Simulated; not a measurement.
## CsSn2Br5 (I4/mcm): H_i (bond centre, by Br), q = 0

How does the lattice of CsSn2Br5 (I4/mcm) respond to H_i (bond centre, by Br) at charge 0, and which states lie at the filling edge? The model is a cell of 64 host atoms with 1 H put in.

Main program and level: unnamed code; plane-wave PAW DFT, PBEsol; relaxation and single points of a defect supercell.

## (1) The structure

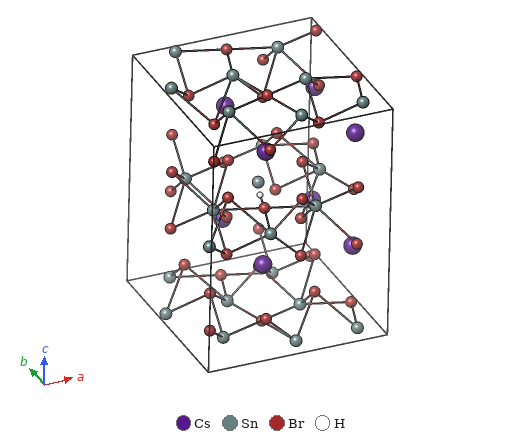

Start, viewed slightly off an axis; caesium purple, tin teal, bromine red, hydrogen white. Some periodic images of atoms are drawn too.

The cell holds 65 atoms: 8 Cs, 16 Sn, 40 Br and 1 H. Its edges and angles: a = 11.692 Å, b = 11.692 Å, c = 15.521 Å, α = 90.0°, β = 90.0°, γ = 90.0°. It derives from CsSn2Br5 (space group I4/mcm). Nearest the centre at fractional (0.533, 0.628, 0.500): H65 at 0.00 Å, Sn24 at 1.52 Å, Br52 at 1.55 Å, Br34 at 2.83 Å, Br58 at 2.83 Å, Br44 at 3.22 Å, Br48 at 3.22 Å, Sn18 at 3.36 Å.

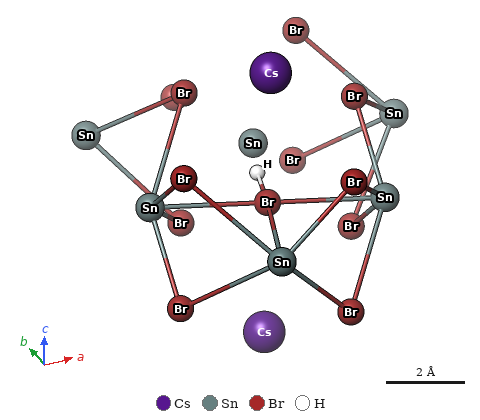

The atoms within 5 Å of the centre.

The host's dielectric constants go in as inputs: (5.69, 5.69, 3.88) for the electrons alone, (294.79, 294.79, 7.87) with the ions, computed on the host (DFPT, PBEsol).

The cell's shortest repeat is 11.7 Å.

Spin is on, and the cell's moment is fixed at 1 μB.

## (2) Relaxation, PBEsol

Each atom starts 0.05 Å or so off its site in a random direction: a symmetric start keeps its symmetry, and would miss off-centre moves and Jahn–Teller distortions. Forces are taken at the zone centre alone. The electron count is odd, so at least one spin is unpaired; this run locks the moment at 1 μB.

Input file q0_M1.relax_smeared/input.yaml:

```yaml
crystal:
  lattice:
    - [8.26729954, 8.26729954, 0.0]
    - [-8.26729954, 8.26729954, 0.0]
    - [0.0, 0.0, 15.52092877]
  atoms:
    - { symbol: Cs, position: [0.0, 0.0, 0.25] }
    - { symbol: Cs, position: [0.0, 0.5, 0.75] }
    - { symbol: Cs, position: [0.5, 0.0, 0.75] }
    - { symbol: Cs, position: [0.5, 0.5, 0.25] }
    - { symbol: Cs, position: [0.0, 0.0, 0.75] }
    - { symbol: Cs, position: [0.0, 0.5, 0.25] }
    - { symbol: Cs, position: [0.5, 0.0, 0.25] }
    - { symbol: Cs, position: [0.5, 0.5, 0.75] }
    - { symbol: Sn, position: [0.42142418, 0.25, 0.5] }
    - { symbol: Sn, position: [0.42142418, 0.75, 0.0] }
    - { symbol: Sn, position: [0.92142418, 0.25, 0.0] }
    - { symbol: Sn, position: [0.92142418, 0.75, 0.5] }
    - { symbol: Sn, position: [0.25, 0.42142418, 0.0] }
    - { symbol: Sn, position: [0.25, 0.92142418, 0.5] }
    - { symbol: Sn, position: [0.75, 0.42142418, 0.5] }
    - { symbol: Sn, position: [0.75, 0.92142418, 0.0] }
    - { symbol: Sn, position: [0.25, 0.07857582, 0.0] }
    - { symbol: Sn, position: [0.25, 0.57857582, 0.5] }
    - { symbol: Sn, position: [0.75, 0.07857582, 0.5] }
    - { symbol: Sn, position: [0.75, 0.57857582, 0.0] }
    - { symbol: Sn, position: [0.07857582, 0.25, 0.5] }
    - { symbol: Sn, position: [0.07857582, 0.75, 0.0] }
    - { symbol: Sn, position: [0.57857582, 0.25, 0.0] }
    - { symbol: Sn, position: [0.57857582, 0.75, 0.5] }
    - { symbol: Br, position: [0.09323816, 0.25, 0.12542219] }
    - { symbol: Br, position: [0.09323816, 0.75, 0.62542219] }
    - { symbol: Br, position: [0.59323816, 0.25, 0.62542219] }
    - { symbol: Br, position: [0.59323816, 0.75, 0.12542219] }
    - { symbol: Br, position: [0.09323816, 0.25, 0.87457781] }
    - { symbol: Br, position: [0.09323816, 0.75, 0.37457781] }
    - { symbol: Br, position: [0.59323816, 0.25, 0.37457781] }
    - { symbol: Br, position: [0.59323816, 0.75, 0.87457781] }
    - { symbol: Br, position: [0.40676184, 0.25, 0.87457781] }
    - { symbol: Br, position: [0.40676184, 0.75, 0.37457781] }
    - { symbol: Br, position: [0.90676184, 0.25, 0.37457781] }
    - { symbol: Br, position: [0.90676184, 0.75, 0.87457781] }
    - { symbol: Br, position: [0.25, 0.40676184, 0.37457781] }
    - { symbol: Br, position: [0.25, 0.90676184, 0.87457781] }
    - { symbol: Br, position: [0.75, 0.40676184, 0.87457781] }
    - { symbol: Br, position: [0.75, 0.90676184, 0.37457781] }
    - { symbol: Br, position: [0.25, 0.09323816, 0.37457781] }
    - { symbol: Br, position: [0.25, 0.59323816, 0.87457781] }
    - { symbol: Br, position: [0.75, 0.09323816, 0.87457781] }
    - { symbol: Br, position: [0.75, 0.59323816, 0.37457781] }
    - { symbol: Br, position: [0.25, 0.09323816, 0.62542219] }
    - { symbol: Br, position: [0.25, 0.59323816, 0.12542219] }
    - { symbol: Br, position: [0.75, 0.09323816, 0.12542219] }
    - { symbol: Br, position: [0.75, 0.59323816, 0.62542219] }
    - { symbol: Br, position: [0.0, 0.0, 0.5] }
    - { symbol: Br, position: [0.0, 0.5, 0.0] }
    - { symbol: Br, position: [0.5, 0.0, 0.0] }
    - { symbol: Br, position: [0.5, 0.5, 0.5] }
    - { symbol: Br, position: [0.0, 0.0, 0.0] }
    - { symbol: Br, position: [0.0, 0.5, 0.5] }
    - { symbol: Br, position: [0.5, 0.0, 0.5] }
    - { symbol: Br, position: [0.5, 0.5, 0.0] }
    - { symbol: Br, position: [0.40676184, 0.25, 0.12542219] }
    - { symbol: Br, position: [0.40676184, 0.75, 0.62542219] }
    - { symbol: Br, position: [0.90676184, 0.25, 0.62542219] }
    - { symbol: Br, position: [0.90676184, 0.75, 0.12542219] }
    - { symbol: Br, position: [0.25, 0.40676184, 0.62542219] }
    - { symbol: Br, position: [0.25, 0.90676184, 0.12542219] }
    - { symbol: Br, position: [0.75, 0.40676184, 0.12542219] }
    - { symbol: Br, position: [0.75, 0.90676184, 0.62542219] }
    - { symbol: H, position: [0.533239, 0.628036, 0.5] }
  host:
    repeats: [1, 1, 1]
    atoms:
      - { symbol: Cs, position: [0.0, 0.0, 0.25] }
      - { symbol: Cs, position: [0.0, 0.5, 0.75] }
      # ... 62 more atoms of the perfect host
basis:
  ecutwfc: 420
  xc_grid: 2
hamiltonian:
  xc: pbesol
kpoints:
  mp_grid: { grid: [1, 1, 1] }
magnetization:
  spin_polarized: true
  initial_magnetization: 1
  spin_locking: { lock_magnetization: hard }
scf:
  occupations: { method: fermi_dirac, width: 0.01 }
  max_iter: 80
output:
  forces: true
  charged_corrections:
    epsilon: [5.69, 5.69, 3.88]
    static_epsilon: [294.79, 294.79, 7.87]
    defect_position: [0.533239, 0.628036, 0.5]
relax:
  f_tol: 0.01
  max_steps: 80
  random_displacement: { amplitude: 0.05, seed: 2368 }
checkpoint:
  write: "../q0_M1.relax_smeared.run"
  compress: false
  write_wavefunctions: true
  write_every: 100000
```

Run with:

```bash
$ dft run input.yaml --threads 8 --pin off --max-ram 14131MiB --backend cpu --events-out ev --progress --plain --runs-dir out
```

Numbers of over 12 decimals in the logs are rounded to 6 here.

The program printed:

```text
[... repeated set-up lines and file paths are left out, and long positions are rounded to six places ...]
Engine: dft, aarch64-unknown-linux-gnu
Pseudopotentials: kind: paw
Pseudopotential: Cs, paw, valence charge 9, recommended cutoff 420 eV (normal), Cs.paw
Pseudopotential: Sn, paw, valence charge 14, recommended cutoff 420 eV (normal), Sn.paw
Pseudopotential: Br, paw, valence charge 7, recommended cutoff 420 eV (normal), Br.paw
Pseudopotential: H, paw, valence charge 1, recommended cutoff 420 eV (normal), H.paw
Functional definition: PBEsol
  exchange = pbesol_x
  correlation = pbesol_c
Crystal: 65 atoms, lattice volume = 2121.656 Å³
Basis set: ecut = 420 eV, 41451 PW (Γ), exchange–correlation on 160×160×216 points (8 copies of the dense FFT grid, shifted against one another)
Bands: 354, of which v1, the nominal top of the filled ones, is band 289 counted from 1 (288 counted from 0)
Symmetry: 1 space group operations
k-points: 1
Non-local potential: Cs, projectors of the file, l = 0: 3, l = 1: 2, l = 2: 2, l = 3: 2
Non-local potential: Sn, projectors of the file, l = 0: 2, l = 1: 2, l = 2: 2, l = 3: 2
Non-local potential: Br, projectors of the file, l = 0: 2, l = 1: 2, l = 2: 2
Non-local potential: H, projectors of the file, l = 0: 2, l = 1: 1
PAW form: soft (Blöchl's): semilocal exchange-correlation on the pseudo side does not see the compensation charge
PAW frozen core: Cs, regenerated for the run's functional, and the local potential with it (the file was generated under x = pbe(κ = 0.804, μ = 0.219515), c = pbe(β = 0.066725))
PAW frozen core: Sn, regenerated for the run's functional, and the local potential with it (the file was generated under x = pbe(κ = 0.804, μ = 0.219515), c = pbe(β = 0.066725))
PAW frozen core: Br, regenerated for the run's functional, and the local potential with it (the file was generated under x = pbe(κ = 0.804, μ = 0.219515), c = pbe(β = 0.066725))
PAW one-centre angular grid: Cs, 194 points (default); XC on 64 Gauss nodes
PAW one-centre angular grid: Sn, 590 points (default); XC on 64 Gauss nodes
PAW one-centre angular grid: Br, 110 points (default); XC on 64 Gauss nodes
PAW one-centre angular grid: H, 110 points (default); XC on 64 Gauss nodes
Initial density: superposition of atomic densities (chi_scale 0.1, normalization cell, long waves kept (reshape's long-wave potential 0.03 eV rms))
Starting moments: Σ|m| = 1 μB on 65 of 65 sites
Initial wavefunctions: pseudopotential atomic-orbital guess
Functional: x = pbesol(κ = 0.804, μ = 0.123457), c = pbesol(β = 0.046)
SCF iter   1: F=—  HF=-249433.181907 eV  |F-HF|=—  |Δ(HF+E_count)|=         —  Δρ=1.23e-2 (↑1.23e-2 ↓1.23e-2)  dr2=2.95e1  dr2_m=5.49e-2  M=1.000 μB ∫|m|=1.034 μB  β_m=0.30  ethr=3.10e-3  ⟨swp⟩=7.0  Hψ=3266  notcnv=0  defer=50
preconditioner: auto → Resta (q_TF=auto, 2.196 Å⁻¹)  ε∞=3.9  [insulator: Δε(μ)=1.111 eV  Ē_g=9.526 eV  σ=0.010 eV  W_gap=1.00  n_scr=370 (ndim 8)  ℏωp=16.1 eV  f_vac=0.025  D(μ)=0.00/eV (n_scr^D=0)  ε∞_Penn≈3.9]
spin=Collinear: Resta preconditioning applied to the charge; magnetization (m = ρ↑ − ρ↓) channel mixes plain (no charge-response kernel on spin).
SCF iter   2: F=—  HF=-249426.745829 eV  |F-HF|=—  |Δ(HF+E_count)|=    6.44e0  Δρ=8.24e-3 (↑8.24e-3 ↓8.15e-3)  dr2=1.50e1  dr2_m=3.10e-2  M=1.000 μB ∫|m|=1.035 μB  β_m=0.62  ethr=3.10e-3  ⟨swp⟩=2.0  Hψ=831  notcnv=0  defer=116
SCF iter   3: F=—  HF=-249420.499441 eV  |F-HF|=—  |Δ(HF+E_count)|=    6.25e0  Δρ=1.88e-3 (↑1.86e-3 ↓1.88e-3)  dr2=6.87e-1  dr2_m=7.81e-4  M=1.000 μB ∫|m|=1.085 μB  β_m=0.80  ethr=2.60e-3  ⟨swp⟩=2.5  Hψ=1119  notcnv=0  defer=116
SCF iter   4: F=—  HF=-249420.264209 eV  |F-HF|=—  |Δ(HF+E_count)|=   2.35e-1  Δρ=5.43e-4 (↑5.21e-4 ↓5.43e-4)  dr2=6.55e-2  dr2_m=7.03e-5  M=1.000 μB ∫|m|=1.087 μB  β_m=0.87  ethr=1.19e-4  ⟨swp⟩=4.0  Hψ=1429  notcnv=0  defer=114
SCF iter   5: F=—  HF=-249420.262716 eV  |F-HF|=—  |Δ(HF+E_count)|=   1.49e-3  Δρ=2.13e-4 (↑2.02e-4 ↓2.13e-4)  dr2=8.94e-3  dr2_m=1.57e-5  M=1.000 μB ∫|m|=1.089 μB  β_m=0.88  ethr=1.13e-5  ⟨swp⟩=3.5  Hψ=1205  notcnv=0  defer=114
SCF iter   6: F=—  HF=-249420.265027 eV  |F-HF|=—  |Δ(HF+E_count)|=   2.31e-3  Δρ=7.93e-5 (↑7.74e-5 ↓7.93e-5)  dr2=1.70e-3  dr2_m=1.55e-6  M=1.000 μB ∫|m|=1.088 μB  β_m=0.89  ethr=1.55e-6  ⟨swp⟩=3.0  Hψ=1190  notcnv=0  defer=114
SCF iter   7: F=—  HF=-249420.266513 eV  |F-HF|=—  |Δ(HF+E_count)|=   1.49e-3  Δρ=3.12e-5 (↑3.12e-5 ↓3.12e-5)  dr2=3.43e-4  dr2_m=4.77e-8  M=1.000 μB ∫|m|=1.087 μB  β_m=0.88  ethr=2.94e-7  ⟨swp⟩=2.0  Hψ=1285  notcnv=0  defer=114
SCF iter   8: F=—  HF=-249420.266640 eV  |F-HF|=—  |Δ(HF+E_count)|=   1.28e-4  Δρ=1.51e-5 (↑1.45e-5 ↓1.51e-5)  dr2=6.30e-5  dr2_m=4.47e-8  M=1.000 μB ∫|m|=1.087 μB  β_m=0.87  ethr=5.94e-8  ⟨swp⟩=2.0  Hψ=1171  notcnv=0  defer=114
SCF iter   9: F=—  HF=-249420.266669 eV  |F-HF|=—  |Δ(HF+E_count)|=   2.91e-5  Δρ=4.92e-6 (↑4.92e-6 ↓4.92e-6)  dr2=3.97e-6  dr2_m=2.83e-9  M=1.000 μB ∫|m|=1.087 μB  β_m=0.89  ethr=1.09e-8  ⟨swp⟩=2.0  Hψ=1171  notcnv=0  defer=114
SCF iter  10: F=-249420.266674 eV  HF=-249420.266674 eV  |F-HF|=1.63e-7  |Δ(HF+E_count)|=   4.40e-6  Δρ=1.37e-6 (↑1.37e-6 ↓1.35e-6)  dr2=3.28e-7  dr2_m=2.57e-10  M=1.000 μB ∫|m|=1.087 μB  ethr=4.33e-10  ⟨swp⟩=4.0  Hψ=2191  notcnv=0
SCF 1 converged in 10 iterations: F = -249420.266674 eV  dr2 = 3.28e-7
  greatest PAW one-centre occupation: 0.993 electrons in one spin orbital (limit 2), on the Sn atom at site 12 (counted from 0), in its partial waves of l = 2
relax step   1: F+E_penalty+E_count = -249420.26667386 eV  Δ(F+E_penalty+E_count) = +0.000e0 eV  max|allowed force component| = 7.671e0 eV/Å  Δτ_max = 0.0000 Å  (10 SCF iters, dr2 threshold 2.50e-6 eV, accepted)
[... the SCF cycles and remarks between the steps are left out from here to the last step ...]
relax step   2: F+E_penalty+E_count = -249421.84490633 eV  Δ(F+E_penalty+E_count) = -1.578e0 eV  max|allowed force component| = 1.652e0 eV/Å  Δτ_max = 0.1930 Å  (5 SCF iters, dr2 threshold 1.00e-4 eV, accepted)
relax step   3: F+E_penalty+E_count = -249422.15324887 eV  Δ(F+E_penalty+E_count) = -3.083e-1 eV  max|allowed force component| = 4.106e-1 eV/Å  Δτ_max = 0.1438 Å  (5 SCF iters, dr2 threshold 1.00e-4 eV, accepted)
relax step   4: F+E_penalty+E_count = -249422.20224511 eV  Δ(F+E_penalty+E_count) = -4.900e-2 eV  max|allowed force component| = 2.359e-1 eV/Å  Δτ_max = 0.2000 Å  (6 SCF iters, dr2 threshold 1.05e-5 eV, accepted)
[...]
relax step  17: F+E_penalty+E_count = -249422.36476460 eV  Δ(F+E_penalty+E_count) = -7.677e-3 eV  max|allowed force component| = 1.382e-1 eV/Å  Δτ_max = 0.1964 Å  (7 SCF iters, dr2 threshold 1.94e-6 eV, accepted)
relax step  18: F+E_penalty+E_count = -249422.32636538 eV  Δ(F+E_penalty+E_count) = +3.840e-2 eV  max|allowed force component| = 2.264e-1 eV/Å  Δτ_max = 0.1905 Å  (5 SCF iters, dr2 threshold 1.82e-5 eV, rejected (line search))
relax step  19: F+E_penalty+E_count = -249422.38183374 eV  Δ(F+E_penalty+E_count) = -1.707e-2 eV  max|allowed force component| = 1.008e-1 eV/Å  Δτ_max = 0.0755 Å  (8 SCF iters, accepted)
relax step  20: F+E_penalty+E_count = -249422.39250535 eV  Δ(F+E_penalty+E_count) = -1.067e-2 eV  max|allowed force component| = 9.121e-2 eV/Å  Δτ_max = 0.0967 Å  (5 SCF iters, dr2 threshold 5.41e-6 eV, accepted)
relax step  21: F+E_penalty+E_count = -249422.40851449 eV  Δ(F+E_penalty+E_count) = -1.601e-2 eV  max|allowed force component| = 8.135e-2 eV/Å  Δτ_max = 0.1450 Å  (5 SCF iters, dr2 threshold 4.43e-6 eV, accepted)
relax step  22: F+E_penalty+E_count = -249422.42594481 eV  Δ(F+E_penalty+E_count) = -1.743e-2 eV  max|allowed force component| = 1.016e-1 eV/Å  Δτ_max = 0.1925 Å  (6 SCF iters, dr2 threshold 5.27e-6 eV, accepted)
relax step  23: F+E_penalty+E_count = -249422.43729515 eV  Δ(F+E_penalty+E_count) = -1.135e-2 eV  max|allowed force component| = 1.111e-1 eV/Å  Δτ_max = 0.1991 Å  (6 SCF iters, dr2 threshold 8.21e-6 eV, accepted)
relax step  24: F+E_penalty+E_count = -249422.44002414 eV  Δ(F+E_penalty+E_count) = -2.729e-3 eV  max|allowed force component| = 9.257e-2 eV/Å  Δτ_max = 0.0573 Å  (5 SCF iters, dr2 threshold 1.24e-5 eV, accepted)
relax step  25: F+E_penalty+E_count = -249422.44030839 eV  Δ(F+E_penalty+E_count) = -2.843e-4 eV  max|allowed force component| = 5.060e-2 eV/Å  Δτ_max = 0.0440 Å  (5 SCF iters, dr2 threshold 5.95e-6 eV, accepted)
relax step  26: F+E_penalty+E_count = -249422.44141168 eV  Δ(F+E_penalty+E_count) = -1.103e-3 eV  max|allowed force component| = 5.950e-2 eV/Å  Δτ_max = 0.0306 Å  (5 SCF iters, dr2 threshold 7.65e-7 eV, accepted)
relax step  27: F+E_penalty+E_count = -249422.44166058 eV  Δ(F+E_penalty+E_count) = -2.489e-4 eV  max|allowed force component| = 2.151e-2 eV/Å  Δτ_max = 0.0138 Å  (5 SCF iters, dr2 threshold 1.06e-6 eV, accepted)
SCF iter   1: F=—  HF=-249422.441317 eV  |F-HF|=—  |Δ(HF+E_count)|=         —  Δρ=5.31e-5 (↑5.15e-5 ↓5.31e-5)  dr2=2.52e-4  dr2_m=2.12e-6  M=1.000 μB ∫|m|=1.098 μB  β_m=0.30  ethr=4.55e-7  ⟨swp⟩=5.0  Hψ=1956  notcnv=0  defer=116
SCF iter   2: F=—  HF=-249422.441288 eV  |F-HF|=—  |Δ(HF+E_count)|=   2.84e-5  Δρ=3.62e-5 (↑3.53e-5 ↓3.62e-5)  dr2=1.11e-4  dr2_m=1.11e-6  M=1.000 μB ∫|m|=1.098 μB  β_m=0.59  ethr=4.36e-8  ⟨swp⟩=2.0  Hψ=818  notcnv=0  defer=116
SCF iter   3: F=—  HF=-249422.441249 eV  |F-HF|=—  |Δ(HF+E_count)|=   3.98e-5  Δρ=6.51e-6 (↑6.46e-6 ↓6.51e-6)  dr2=3.98e-6  dr2_m=4.00e-8  M=1.000 μB ∫|m|=1.098 μB  β_m=0.76  ethr=1.92e-8  ⟨swp⟩=2.5  Hψ=1100  notcnv=0  defer=116
SCF iter   4: F=—  HF=-249422.441962 eV  |F-HF|=—  |Δ(HF+E_count)|=   7.14e-4  Δρ=1.29e-6 (↑1.28e-6 ↓1.29e-6)  dr2=3.35e-7  dr2_m=9.19e-10  M=1.000 μB ∫|m|=1.098 μB  β_m=0.78  ethr=6.90e-10  ⟨swp⟩=2.0  Hψ=991  notcnv=0  defer=116
SCF iter   5: F=-249422.441962 eV  HF=-249422.441962 eV  |F-HF|=4.69e-9  |Δ(HF+E_count)|=   1.23e-8  Δρ=5.30e-7 (↑5.30e-7 ↓5.26e-7)  dr2=4.03e-8  dr2_m=1.64e-10  M=1.000 μB ∫|m|=1.098 μB  ethr=1.73e-11  ⟨swp⟩=4.0  Hψ=2181  notcnv=0
SCF 28 converged in 5 iterations: F = -249422.441962 eV  dr2 = 4.03e-8
relax step  28: F+E_penalty+E_count = -249422.44196217 eV  Δ(F+E_penalty+E_count) = -3.016e-4 eV  max|allowed force component| = 2.914e-3 eV/Å  Δτ_max = 0.0049 Å  (5 SCF iters, accepted)
NSCF: frozen V_eff on 1 k-points
the band table was solved once a step of the walk had ended and its energy, with any forces and stress, was formed, with the checks that follow a solve (2993 applications of the Hamiltonian). They found nothing against the state; [...]
SCF converged after 5 iterations
Magnetization: 1.0000 μB (289.0000 up, 288.0000 down)
Absolute magnetization: 1.0744 μB (∫|ρ↑−ρ↓|, with the PAW one-centre terms)
Spin contamination: 0.0017 ħ² per cell (⟨S²⟩ above its minimum at these occupations)
Per-site moments (μB) at R_I (Å): [(0.00115146, 1.475769), (0.000850034, 1.452584), (0.000107631, 1.491410), [... 62 left out ...]
Free energy (F): -249422.441962 eV
Harris-Foulkes:  -249422.441962 eV  (|F-HF|=4.69e-9)
Internal energy: -249422.441962 eV  (E = F + TS)
E sigma→0 (E₀):  -249422.441962 eV
Fermi energy:    5.330719 (↑ 5.825363, ↓ 4.703226) eV
--- Per-component energies (eV) ---
  E_band       = -3343.799783
  E_kinetic    = 9458.946368
  E_local      = -35451.620006  (includes V_loc(G=0)·N_el)
  E_nonlocal   = 2575.486255
  E_hartree    = 16506.605671
  E_xc         = -17939.978160
  E_vxc        = -6743.589404  (∫ρ·V_xc dr)
  E_paw        = -192952.339226  (= ΣΔE_a)
  E_vpaw       = -6196.233220  (= ΣTr[D̂ρ^β])
  E_aug_tail   = -0.001077  (compensation charges beyond the density's cutoff)
  E_ewald      = -31628.943317
  E_core_change = 9.401530  (= ΣΔE_core)
  E_smearing   = -0.000000  (= −TS)
  E_closure    = -0.000000  (closes the sum)
  Σ components = -249422.441962   (vs F -249422.441962, Δ=0.00e0)
--- Forces (eV/Å), atoms counted from 1 ---
  atom   1  Cs    -0.00186694    -0.00145672     0.00095346
  atom   2  Cs    -0.00108181    -0.00031037    -0.00028516
  [... 5 atoms left out ...]
  atom   8  Cs    -0.00024529    -0.00088073    -0.00030095
  [... 6 atoms left out ...]
  atom  15  Sn    -0.00121316     0.00178513     0.00015575
  [... 2 atoms left out ...]
  atom  18  Sn    -0.00138823     0.00140919    -0.00006493
  [... 5 atoms left out ...]
  atom  24  Sn    -0.00229508    -0.00195585    -0.00046946
  [... 9 atoms left out ...]
  atom  34  Br     0.00091826     0.00012784    -0.00044976
  [... 9 atoms left out ...]
  atom  44  Br    -0.00026021    -0.00095544    -0.00013138
  [... 3 atoms left out ...]
  atom  48  Br    -0.00013847    -0.00061015    -0.00030160
  [... 3 atoms left out ...]
  atom  52  Br     0.00034696     0.00291353    -0.00010049
  [... 5 atoms left out ...]
  atom  58  Br     0.00050749     0.00016624     0.00010554
  [... 6 atoms left out ...]
  atom  65  H      0.00234421    -0.00101979     0.00027580
  max |Σ_I F_I| component: 7.17e-5 eV/Å
--- Band table (eV) ---
  k-point 0 ↑: bands = ["-16.6098", "-16.6023", "-16.5964", "-16.5889", [... 346 left out ...] "10.5187", "10.5720", "10.5899", "10.6237"]
  k-point 0 ↓: bands = ["-16.6083", "-16.6010", "-16.5948", "-16.5882", [... 346 left out ...] "10.5277", "10.5756", "10.5975", "10.6268"]
--- Relaxed structure (28 steps of the walk, 27 accepted, 0 SCFs on fresh bases) ---
  F+E_penalty+E_count = -249422.44196217 eV   max|allowed force component| = 2.914e-3 eV/Å
  atoms:
    - { symbol: Cs, position: [-0.008378, -0.008512, 0.249189] }
    - { symbol: Cs, position: [0.007489, 0.492326, 0.752117] }
    [... 5 atoms left out ...]
    - { symbol: Cs, position: [0.503943, 0.504849, 0.748569] }
    [... 6 atoms left out ...]
    - { symbol: Sn, position: [0.733881, 0.409845, 0.500012] }
    [... 2 atoms left out ...]
    - { symbol: Sn, position: [0.233855, 0.584756, 0.500017] }
    [... 5 atoms left out ...]
    - { symbol: Sn, position: [0.576431, 0.804292, 0.500062] }
    [... 9 atoms left out ...]
    - { symbol: Br, position: [0.411436, 0.758843, 0.377072] }
    [... 9 atoms left out ...]
    - { symbol: Br, position: [0.766816, 0.575484, 0.369134] }
    [... 3 atoms left out ...]
    - { symbol: Br, position: [0.766851, 0.575474, 0.630900] }
    [... 3 atoms left out ...]
    - { symbol: Br, position: [0.509511, 0.499110, 0.500039] }
    [... 5 atoms left out ...]
    - { symbol: Br, position: [0.411447, 0.758828, 0.623012] }
    [... 6 atoms left out ...]
    - { symbol: H, position: [0.647369, 0.670269, 0.499989] }
```

Run time: 7.4 min. Hardware: 8 threads of Arm Neoverse V2, shared host; peak memory 4.2 GiB; 56 min of CPU time.

[end of part 1 of 2]

[Logs are printed without paths, hosts, clocks, repeated set-up lines and the standing remarks that a program may print on its own settings, such as how far it seeks lower states.]

[Hosts, paths, dates, database ids (printed as entryN), source tags and the programs' standing remarks are cut or masked in the printed files.]

[A defect's name tells the site on which it was built; relaxed atoms can leave that site.]

[For some hosts the program warned that the k-mesh of the response run may be too coarse for force constants and the static dielectric constant; such warnings are not shown here.]
